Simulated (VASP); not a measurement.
**BaSn5 with r2SCAN: from relaxation to properties**

Aim: relax BaSn5 with r2SCAN, compute its properties on that cell and hold them against experiment. The steps: full relaxation (r2SCAN), density, ELF and potential (r2SCAN), bands along the symmetry lines (r2SCAN), density of states (r2SCAN), zone-centre phonons (r2SCAN), bands along the symmetry lines (r2SCAN + SOC) and self-consistent run (r2SCAN), changed input. The start is a computed cell from the Materials Project.

Main program and level: VASP 6.6.1; r2SCAN; plane waves and PAW (Ba_sv, Sn_d), in the first sound run; inputs show where later runs differ.

**Measured values to reproduce.**

For BaSn5, hexagonal (Sn self-flux grown single crystal, 300 K), “Nontrivial topological states in BaSn5 superconductor probed by de Haas-van Alphen quantum oscillations” (2022, arxiv:2202.12091) gives, by single-crystal X-ray diffraction: lattice constant a (a = b) 5.37 Å; lattice constant c 7.097 Å.

Report form: the programs' logs are mostly left out.

### 1. Starting point

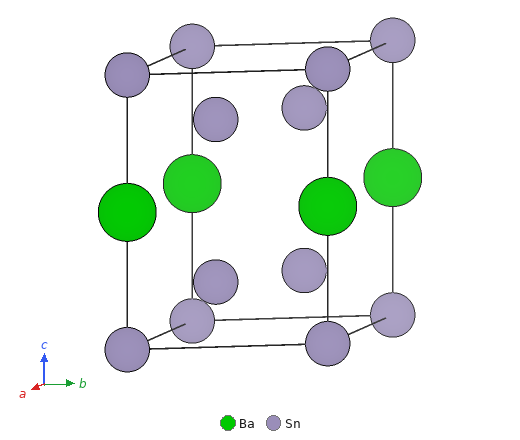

Start, viewed slightly off an axis; barium green, tin purple. Some periodic images of atoms are drawn too.

As a file:

```cif
data_structure
_symmetry_space_group_name_H-M 'P6/mmm'
_symmetry_Int_Tables_number 191
_cell_length_a 5.3873
_cell_length_b 5.3873
_cell_length_c 7.3131
_cell_angle_alpha 90.000
_cell_angle_beta 90.000
_cell_angle_gamma 120.000
_cell_volume 183.81
loop_
_atom_site_label
_atom_site_type_symbol
_atom_site_symmetry_multiplicity
_atom_site_Wyckoff_symbol
_atom_site_fract_x
_atom_site_fract_y
_atom_site_fract_z
_atom_site_occupancy
Ba1 Ba 1 b 0.00000 0.00000 0.50000 1
Sn1 Sn 4 h 0.66667 0.33333 0.79599 1
Sn2 Sn 1 a 0.00000 0.00000 0.00000 1
```

### 2. Full relaxation (r2SCAN)

The start need not lie at this functional's minimum. ISIF = 3 frees volume, shape and positions, and EDIFFG sets the threshold on forces and stress at which the search stops. r2SCAN adds the kinetic-energy density, costs more than a GGA and is run with LASPH.

Input file INCAR:

```
SYSTEM = BaSn5
PREC = Accurate
ENCUT = 400
EDIFF = 1E-06
NELM = 100
ISMEAR = 1
SIGMA = 0.2
LREAL = .FALSE.
ALGO = Normal
METAGGA = R2SCAN
LASPH = .TRUE.
NBANDS = 49
LORBIT = 11
LWAVE = .FALSE.
LCHARG = .FALSE.
KPAR = 4
IBRION = 2
NSW = 60
ISIF = 3
EDIFFG = -0.01
```

Input file POSCAR:

```
BaSn5
1.0
    5.3873463238      0.0000000000      0.0000000000
   -2.6936731619      4.6655787754      0.0000000000
    0.0000000000      0.0000000000      7.3130572600
Ba Sn
1 5
Direct
    0.0000000000      0.0000000000      0.5000000000
    0.6666666700      0.3333333300      0.7959949600
    0.0000000000      0.0000000000      0.0000000000
    0.6666666700      0.3333333300      0.2040050400
    0.3333333300      0.6666666700      0.2040050400
    0.3333333300      0.6666666700      0.7959949600
```

Input file KPOINTS:

```
Automatic mesh
0
Gamma
6 6 4
0 0 0
```

PAW data sets: Ba_sv and Sn_d (PBE family, release 64).

The run is started by

```console
$ mpirun -np 4 vasp_std
```

Elapsed: 2.5 min, on 4 MPI ranks of Intel Xeon 6975P-C (Granite Rapids), shared host; peak memory 1.3 GiB.

The k-mesh is coarse for a metal. Harder data sets than Ba_sv exist (the GW ones), and pressures, volumes and forces can shift noticeably with them. The PAW data sets were made with PBE, which is usual practice but a small mismatch for other functionals. The run keeps the 24 symmetry operations of its start, so it cannot find a distortion of lower symmetry.

The steps of the relaxation:

```tsv
step	energy less that of the first step (eV)	largest force (eV/Å)	pressure (GPa)	volume (Å³)
1	0.0000	0.2082	-0.09	183.81
2	-0.0256	0.0028	0.09	183.31
3	-0.0256	0.0062	0.08	183.32
4	-0.0257	0.0085	-0.02	183.73
```

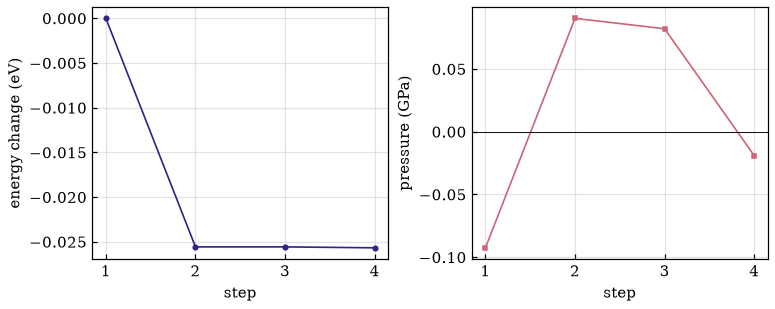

Energy and pressure along the relaxation.

```tsv
conventional cell, symmetrised	before	after	change
a (Å)	5.387	5.427	+0.7 %
b (Å)	5.387	5.427	+0.7 %
c (Å)	7.313	7.204	-1.5 %
volume (Å³/atom)	30.64	30.62	-0.0 %
```

The atoms that moved most (Å, as changes of fractional coordinates times the final cell):

```tsv
atom	dx	dy	dz	length
Sn2	0.000	0.000	0.010	0.010
Sn4	0.000	0.000	-0.010	0.010
Sn6	0.000	0.000	0.010	0.010
Sn5	0.000	0.000	-0.010	0.010
```

Final coordinates:

```
Ba Sn
1.0
     5.42663    0.00000    0.00000
    -2.71331    4.69960    0.00000
     0.00000    0.00000    7.20431
Ba Sn
1 5
Cartesian
  0.0000 0.0000 3.6022
  2.7133 1.5665 5.7448
  0.0000 0.0000 0.0000
  2.7133 1.5665 1.4596
  0.0000 3.1331 1.4596
  0.0000 3.1331 5.7448
```

This step gave:

```yaml
electrons: 80
bands: 49
irreducible_k_points: 21
symmetry_operations: 24
free_energy_toten: -151.7355 eV
energy_at_zero_smearing: -151.7338 eV
fermi_energy: 6.476 eV
pressure: -0.01895 GPa
metallic: yes
scf_cycles_over_all_ionic_steps: 34
```

It ends with a largest force of 0.009 eV/Å and a pressure of -0.02 GPa.

### 3. Density, ELF and potential (r2SCAN)

The relaxed cell gets a fresh self-consistent run, on a basis set for its own volume, to fix the density and to check the remaining stress.

Changes to INCAR since step 2:

```diff
@@ -14,7 +14,5 @@
 LWAVE = .FALSE.
-LCHARG = .FALSE.
-KPAR = 4
-IBRION = 2
-NSW = 60
-ISIF = 3
-EDIFFG = -0.01
+LCHARG = .TRUE.
+ISIF = 2
+LELF = .TRUE.
+LVHAR = .TRUE.
```

Input file POSCAR:

```
BaSn5
1.0
    5.4266290551      0.0000000000      0.0000000000
   -2.7133145276      4.6995986187      0.0000000000
    0.0000000000      0.0000000000      7.2043089875
Ba Sn
1 5
Direct
    0.0000000000      0.0000000000      0.5000000000
    0.6666666700      0.3333333300      0.7974050852
    0.0000000000      0.0000000000      0.0000000000
    0.6666666700      0.3333333300      0.2025949148
    0.3333333300      0.6666666700      0.2025949148
    0.3333333300      0.6666666700      0.7974050852
```

KPOINTS is that of step 2.

The run is started by

```console
$ mpirun -np 4 vasp_std
```

The job ended after 57 s (4 MPI ranks; peak memory 0.73 GiB; 3.3 min of CPU time).

Numbers from this step:

```yaml
scf_cycles: 14
bands: 52
free_energy_toten: -151.7356 eV
energy_at_zero_smearing: -151.7339 eV
pressure: -0.01964 GPa
```

Valence electrons inside each PAW sphere by angular momentum. Sphere charges, by row:

```tsv
atom	s (e)	p (e)	d (e)	tot (e)
Ba1	2.009	5.6	0.316	7.925
Sn2	1.199	1.088	9.964	12.25
Sn3	1.267	0.963	9.957	12.19
Sn4	1.199	1.088	9.964	12.25
Sn5	1.199	1.088	9.964	12.25
Sn6	1.199	1.088	9.964	12.25
```

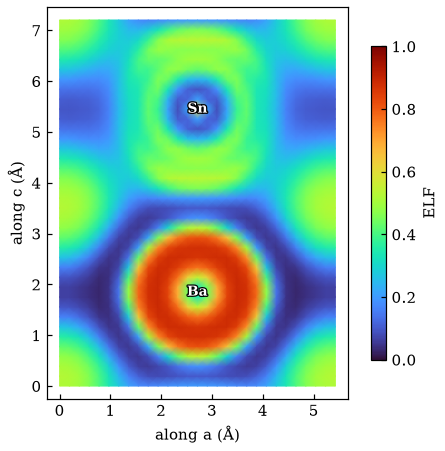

ELF in the ac plane at fractional y = 0.000, with atoms of Ba and Sn within 0.2 Å of it. It is the smooth field of the valence electrons, not physical close to the nuclei. The map starts off the cell's origin, so that atoms lie inside it.

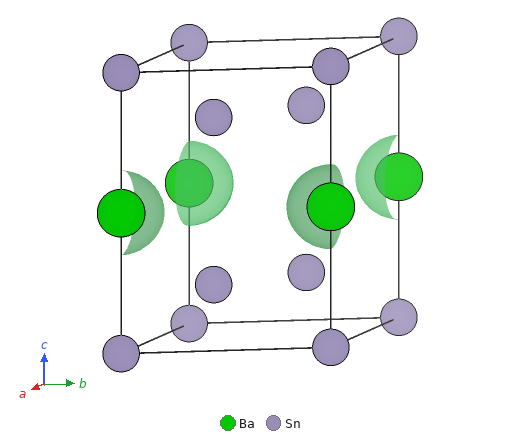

Surface of ELF = 0.81.

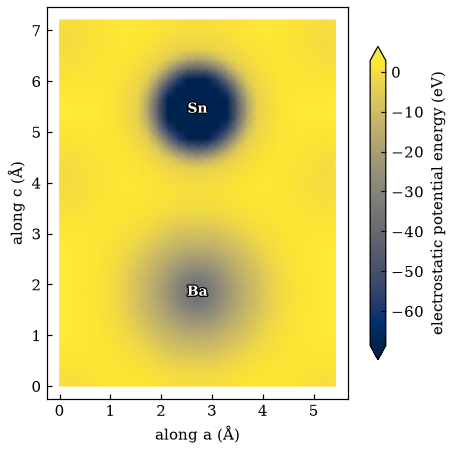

Electrostatic potential energy in the ac plane at fractional y = 0.000, with atoms of Ba and Sn within 0.2 Å of it. With pseudopotentials it is smooth inside the atoms' cores, unlike the true potential. The map starts off the cell's origin, so that atoms lie inside it.

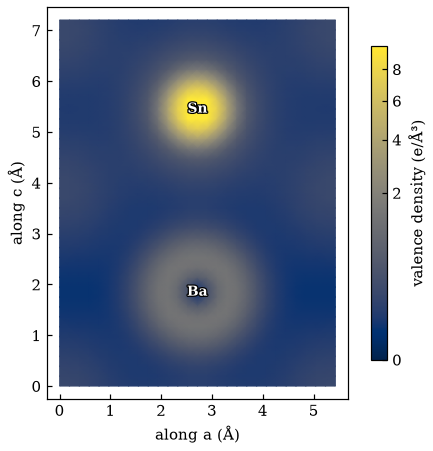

Valence density in the ac plane at fractional y = 0.000, with atoms of Ba and Sn within 0.2 Å of it. It is the smooth field of the valence electrons, not physical close to the nuclei. The map starts off the cell's origin, so that atoms lie inside it. The colour scale is stretched toward low values.

In this run the pressure is -0.02 GPa, small enough to go on.

### 4. Bands along the symmetry lines (r2SCAN)

The mesh alone shows little of the dispersion and can miss band extrema, so KPOINTS_OPT adds a path through the symmetry points after the self-consistent cycle.

Input file INCAR:

```
SYSTEM = BaSn5
PREC = Accurate
ENCUT = 400
EDIFF = 1E-06
NELM = 100
ISMEAR = 1
SIGMA = 0.2
LREAL = .FALSE.
ALGO = Normal
METAGGA = R2SCAN
LASPH = .TRUE.
NBANDS = 59
LORBIT = 11
LWAVE = .FALSE.
LCHARG = .FALSE.
KPAR = 4
```

POSCAR is that of step 3.

KPOINTS is that of step 3.

Input file KPOINTS_OPT:

```
Line mode
16
Line-mode
Reciprocal
  0.00000000   0.00000000   0.00000000 GAMMA
  0.50000000   0.00000000   0.00000000 M

  0.50000000   0.00000000   0.00000000 M
  0.33333333   0.33333333   0.00000000 K

  0.33333333   0.33333333   0.00000000 K
  0.00000000   0.00000000   0.00000000 GAMMA

  0.00000000   0.00000000   0.00000000 GAMMA
  0.00000000   0.00000000   0.50000000 A

  0.00000000   0.00000000   0.50000000 A
  0.50000000   0.00000000   0.50000000 L

  0.50000000   0.00000000   0.50000000 L
  0.33333333   0.33333333   0.50000000 H

  0.33333333   0.33333333   0.50000000 H
  0.00000000   0.00000000   0.50000000 A

  0.50000000   0.00000000   0.50000000 L
  0.50000000   0.00000000   0.00000000 M

  0.33333333   0.33333333   0.00000000 K
  0.33333333   0.33333333   0.50000000 H
```

The run is started by

```console
$ mpirun -np 4 vasp_std
```

The job ended after 4.7 min (4 MPI ranks; peak memory 1.4 GiB; 18 min of CPU time).

Spin-orbit coupling is off here; with elements this heavy it splits and shifts levels by tenths of an eV or more.

This step gave:

```yaml
bands: 59
pressure: -0.01652 GPa
```

Electronic bands along the path, in eV, zero at the Fermi level; # counts the bands kept:

```tsv
point	#8	#9	#10	#11	#12	#13	#14	#15
Γ	-2.76	-1.78	-1.78	-0.81	-0.81	0.08	0.62	0.68
M	-2.22	-2.08	-1.15	0.62	1.90	2.13	2.32	3.05
K	-2.52	-1.71	-0.49	-0.49	1.85	1.85	2.24	2.97
Γ	-2.76	-1.78	-1.78	-0.81	-0.81	0.08	0.62	0.68
A	-2.02	-2.02	-1.75	-1.55	-1.55	-1.49	1.22	1.70
L	-1.90	-1.85	-0.50	1.14	1.44	1.47	1.73	2.33
H	-1.30	-1.26	-0.60	-0.60	0.80	0.80	0.81	2.62
A	-2.02	-2.02	-1.75	-1.55	-1.55	-1.49	1.22	1.70
jump to L	-1.90	-1.85	-0.50	1.14	1.44	1.47	1.73	2.33
M	-2.22	-2.08	-1.15	0.62	1.90	2.13	2.32	3.05
jump to K	-2.52	-1.71	-0.49	-0.49	1.85	1.85	2.24	2.97
H	-1.30	-1.26	-0.60	-0.60	0.80	0.80	0.81	2.62
```

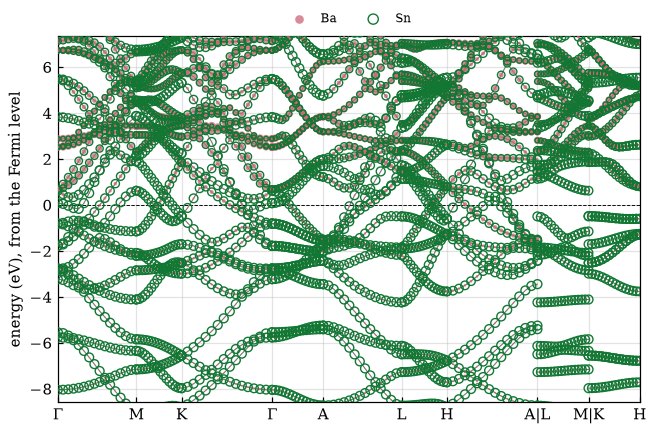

Electronic bands along the path; dots are coloured as in the legend, and their area grows with the weight.

There is no gap at this level.

### 5. Density of states (r2SCAN)

Here the states are counted by energy and projected on the atoms. The mesh is finer than in the run before.

Changes to INCAR since step 4:

```diff
@@ -5,3 +5,3 @@
 NELM = 100
-ISMEAR = 1
+ISMEAR = -5
 SIGMA = 0.2
@@ -16 +16,2 @@
 KPAR = 4
+NEDOS = 2001
```

POSCAR is that of step 4.

Input file KPOINTS:

```
Automatic mesh
0
Gamma
9 9 6
0 0 0
```

The run is started by

```console
$ mpirun -np 4 vasp_std
```

Run time: 1.9 min. Hardware: 4 MPI ranks; peak memory 1.7 GiB; 6.9 min of CPU time.

On this mesh force components of up to 0.12 eV/Å appear, so the relaxed positions are not converged with the sampling. With tetrahedra the forces and stress of a metal are not exact derivatives of the energy.

Numbers from this step:

```yaml
scf_cycles: 13
irreducible_k_points: 48
free_energy_toten: -151.7623 eV
fermi_energy: 6.564 eV
pressure: -0.05725 GPa
dos_at_the_fermi_level: 2.314 states/eV/cell
```

The density of states has structure finer than the step of the table below, so its rows give means over 1 eV, whole bins alone (the curve runs from -12.0 to 3.67 eV). Peaks (eV: height): total -1.8: 6.05, 2.0: 4.83, 2.6: 6.20, 3.4: 5.86; Sn p -2.8: 1.81, -1.8: 2.39, -0.8: 1.76, 2.6: 1.47; Sn s -9.7: 0.858, -8.1: 1.39, -7.5: 2.19, -6.4: 1.71; Ba d 2.8: 1.12, 3.2: 1.24; Sn d -1.8: 0.132, -0.8: 0.126, 2.0: 0.219, 3.4: 0.322.

States under -12.0 eV and over 3.7 eV are left out. Table of density of states by energy, zero at the Fermi level; means over each step; values in states/eV/cell:

```tsv
energy (eV)	total	Sn p	Sn s	Ba d	Sn d	Ba s
-11	0.546	0.0158	0.282	2.2e-4	3.8e-4	9.4e-4
-10	1.20	0.0644	0.611	0.00131	0.00323	9.7e-4
-9	0.907	0.0666	0.455	0.00144	0.00545	0.00117
-8	2.04	0.124	1.06	0.00443	0.0190	0.00389
-7	2.28	0.137	1.25	0.00964	0.0289	0.00106
-6	2.17	0.141	1.24	0.0115	0.0230	0.00135
-5	0.542	0.0540	0.292	0.00404	0.00404	1.8e-4
-4	1.52	0.523	0.207	0.0121	0.0138	0.00607
-3	2.83	1.09	0.164	0.0300	0.0387	0.0134
-2	3.69	1.46	0.160	0.0989	0.0720	0.00551
-1	2.95	1.13	0.201	0.0956	0.0778	0.00471
0	2.44	0.911	0.197	0.0829	0.0785	0.00586
1	2.95	0.997	0.219	0.152	0.127	0.0171
2	4.04	1.16	0.279	0.422	0.183	0.0250
3	5.33	1.23	0.200	1.09	0.256	0.0242
```

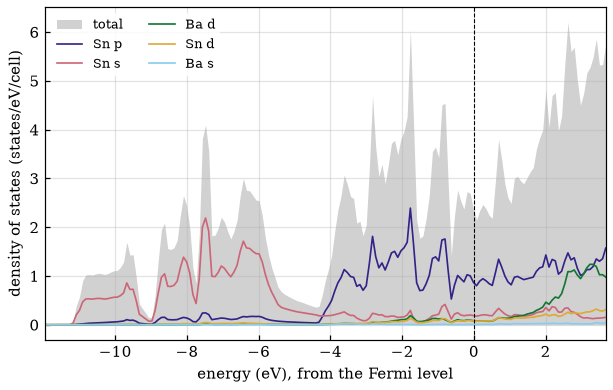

Density of states against energy.

Force by atom:

```tsv
atom	x (eV/Å)	y (eV/Å)	z (eV/Å)	size
Ba1	0.000	0.000	0.000	0.000
Sn2	0.000	0.000	-0.122	0.122
Sn3	0.000	0.000	0.000	0.000
Sn4	0.000	0.000	0.122	0.122
Sn5	0.000	0.000	0.122	0.122
Sn6	0.000	0.000	-0.122	0.122
```

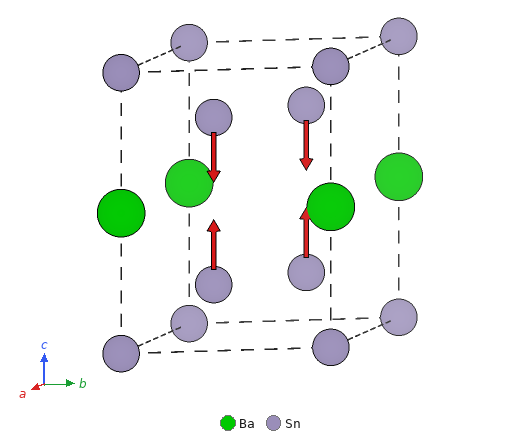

Force as arrows, the longest 0.122 eV/Å. Some periodic images of atoms are drawn too.

The finer mesh and the other smearing move the Fermi level by +0.09 eV from the 6×6×4 run, one measure of the sampling error in the zero of the bands above. Of the states within 0.3 eV of the Fermi level, the largest shares in the PAW spheres are Sn p 38 % and Sn s 8 %. The rest lies in smaller channels or between the spheres.

### 6. Zone-centre phonons (r2SCAN)

Zone-centre modes test whether the atoms sit at a minimum within this cell. IBRION = 6 takes the force constants from differences of forces between displaced cells, so the forces must be tight.

Input file INCAR:

```
SYSTEM = BaSn5
PREC = Accurate
ENCUT = 400
EDIFF = 1E-08
NELM = 100
ISMEAR = 1
SIGMA = 0.2
LREAL = .FALSE.
ALGO = Normal
METAGGA = R2SCAN
LASPH = .TRUE.
NBANDS = 49
LORBIT = 11
LWAVE = .FALSE.
LCHARG = .FALSE.
KPAR = 4
IBRION = 6
NFREE = 2
POTIM = 0.015
ISIF = 2
NSW = 1
```

POSCAR is that of step 5.

Input file KPOINTS:

```
Automatic mesh
0
Gamma
7 7 4
0 0 0
```

The run is started by

```console
$ mpirun -np 4 vasp_std
```

Elapsed: 18 min, on 4 MPI ranks; peak memory 3.5 GiB.

The last energy, forces, stress and levels in OUTCAR belong to the last displaced cell, not to the cell of POSCAR.

Numbers from this step:

* bands: 49
* irreducible k-points: 24
* pressure of the cell: 0.06793 GPa
* largest force of the cell: 0.2685 eV/Å

Modes at Γ, with each element's share of the kinetic energy:

```tsv
mode	frequency (cm⁻¹)	symmetry	Ba %	Sn %
1	-1.4	acoustic	17	83
2	-1.4	acoustic	17	83
3	-0.7	acoustic	19	81
4	45.7	Bg	0	100
5	50.4	E1g	0	100
6	50.4	E1g	0	100
7	54.9	E1u	54	46
8	54.9	E1u	54	46
9	75.9	A2u	20	80
10	77.9	E1u	29	71
11	77.9	E1u	29	71
12	103.0	E2u	0	100
13	103.0	E2u	0	100
14	121.0	A2u	61	39
15	123.9	E2g	0	100
16	123.9	E2g	0	100
17	134.8	Bu	0	100
18	155.6	A1g	0	100
```

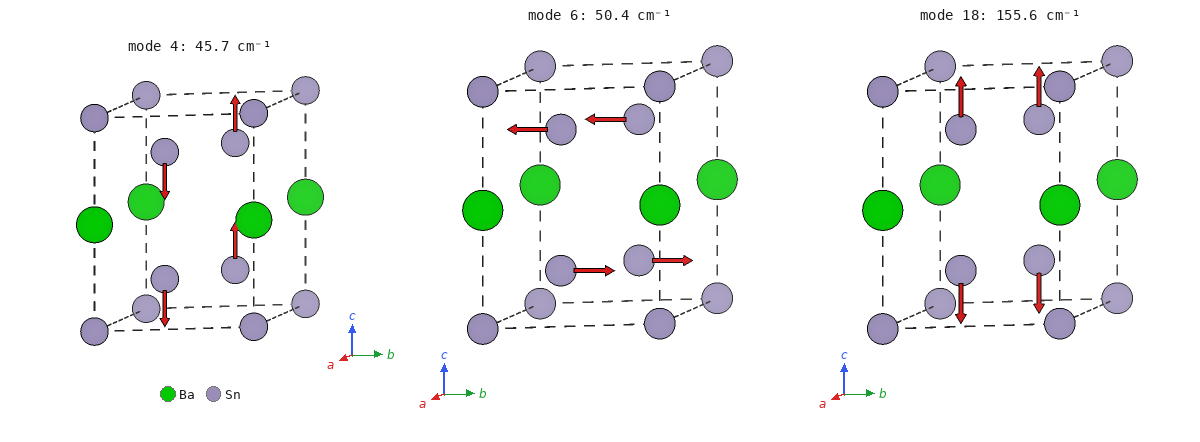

Displacement patterns of modes 4, 6 and 18 at Γ; arrows are exaggerated. Some periodic images of atoms are drawn too.

The three acoustic modes lie within 1.4 cm⁻¹ of zero, and all others are real. By the characters of their eigenvectors the optical modes sort into (cm⁻¹) Raman active: E1g 50, E2g 124, A1g 156; infrared active: E1u 55, A2u 76, E1u 78, A2u 121; silent: Bg 46, E2u 103, Bu 135. B labels carry no number here, since it depends on the setting of the axes. With a centre of inversion no mode is active in both.

[end of part 1 of 2]

[Lines on the potential files, build, host, timing and source positions are cut from VASP's logs without a mark.]

[Logs are printed without paths, hosts, clocks, repeated set-up lines and the standing remarks that a program may print on its own settings, such as how far it seeks lower states.]

[Hosts, paths, dates, database ids (printed as entryN), source tags and the programs' standing remarks are cut or masked in the printed files.]

[A measured line is paired with the nearest computed mode of its activity, which favours agreement.]

[In band tables of VASP the shares of atoms and orbitals are scaled to a sum of 1 inside the atoms' spheres.]
